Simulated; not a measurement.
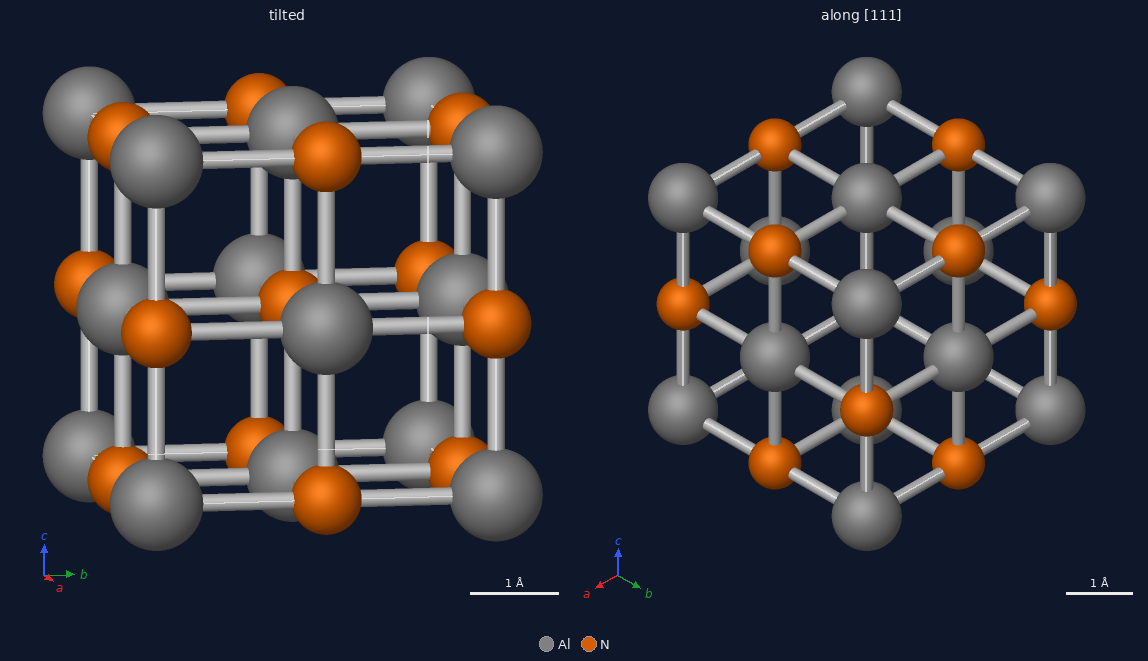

Ball-and-stick drawing of the structure, looking slightly off an axis and along [111]. The conventional unit cell is outlined; an atom on or near a face, edge or corner is repeated at each equivalent position. Cell: a = 3.956 Å, b = 3.956 Å, c = 3.956 Å, α = 90.00°, β = 90.00°, γ = 90.00°.

It has the composition AlN. Space group: Fm-3m (No. 225). Lattice: face-centred cubic. Type of structure: rock salt (NaCl type). One cell contains 4 Al, 4 N, 8 atoms in all. Each Al has six N in an octahedral arrangement at about 2.0 Å. N is coordinated by six Al in an octahedral arrangement at about 2.0 Å. The bonds build a three-dimensional framework.

Starting structure: a structure as deposited in the Crystallography Open Database. Earlier steps of the study may have refined or changed the cell and positions. It was the input of a calculation with the program.

At this level of theory the cell isn't at rest (compressed, at 13 GPa), so its distances can differ from those at equilibrium, the more so the softer the solid.

Run time: the run behind this (2 atoms in its input) took 7.7 s (wall time) on one thread of Intel Xeon at 2.5 GHz (Skylake/Cascade Lake), with a peak memory of 0.29 GiB. The host was shared, so the time is rough. The program was a development build.
